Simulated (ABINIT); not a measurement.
YNiC$_{2}$

```
Y Ni C
1.0
     3.61052    0.00000    0.00000
     0.00000    4.48559    0.00000
     0.00000    0.00000    5.98247
Y Ni C
2 2 4
Direct
  0.00000 0.00000 0.00314
  0.00000 0.50000 0.50314
  0.50000 0.50000 0.11343
  0.50000 0.00000 0.61343
  0.50000 0.84738 0.30322
  0.50000 0.34738 0.80322
  0.50000 0.15262 0.30322
  0.50000 0.65262 0.80322
```

Space group Amm2; a structure from a database of computed crystals, not necessarily the ambient phase; spin-polarised.

Computed with ABINIT 10.8.3, ABINIT Kohn-Sham DFT of a periodic cell, PBE, JTH PAW PBE v2.0.

### What can the converged valence pseudo-density tell about the bonding?

C–C (1.37 Å): ρ is about 2.1 e/Å³ halfway.
Ni–C (1.93 Å): ρ is about 0.74 e/Å³ halfway.
Ni–C (1.98 Å): ρ at the midpoint is about 0.68 e/Å³.

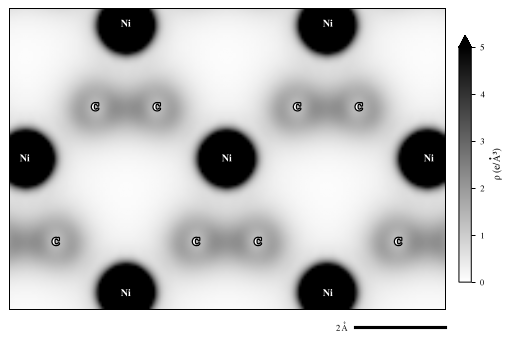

Computed valence pseudo-density on the (100) plane of the conventional cell. 

The density is the valence pseudo-density of a PAW calculation; it isn't the true density close to the nuclei.

Cost: the PBE single point behind this (4 atoms in its input) needed 68 s of wall time on one thread of Arm Neoverse V1. Launch command: `abinit run.abi > log 2>&1`. The host was shared with other jobs, which can slow a run.
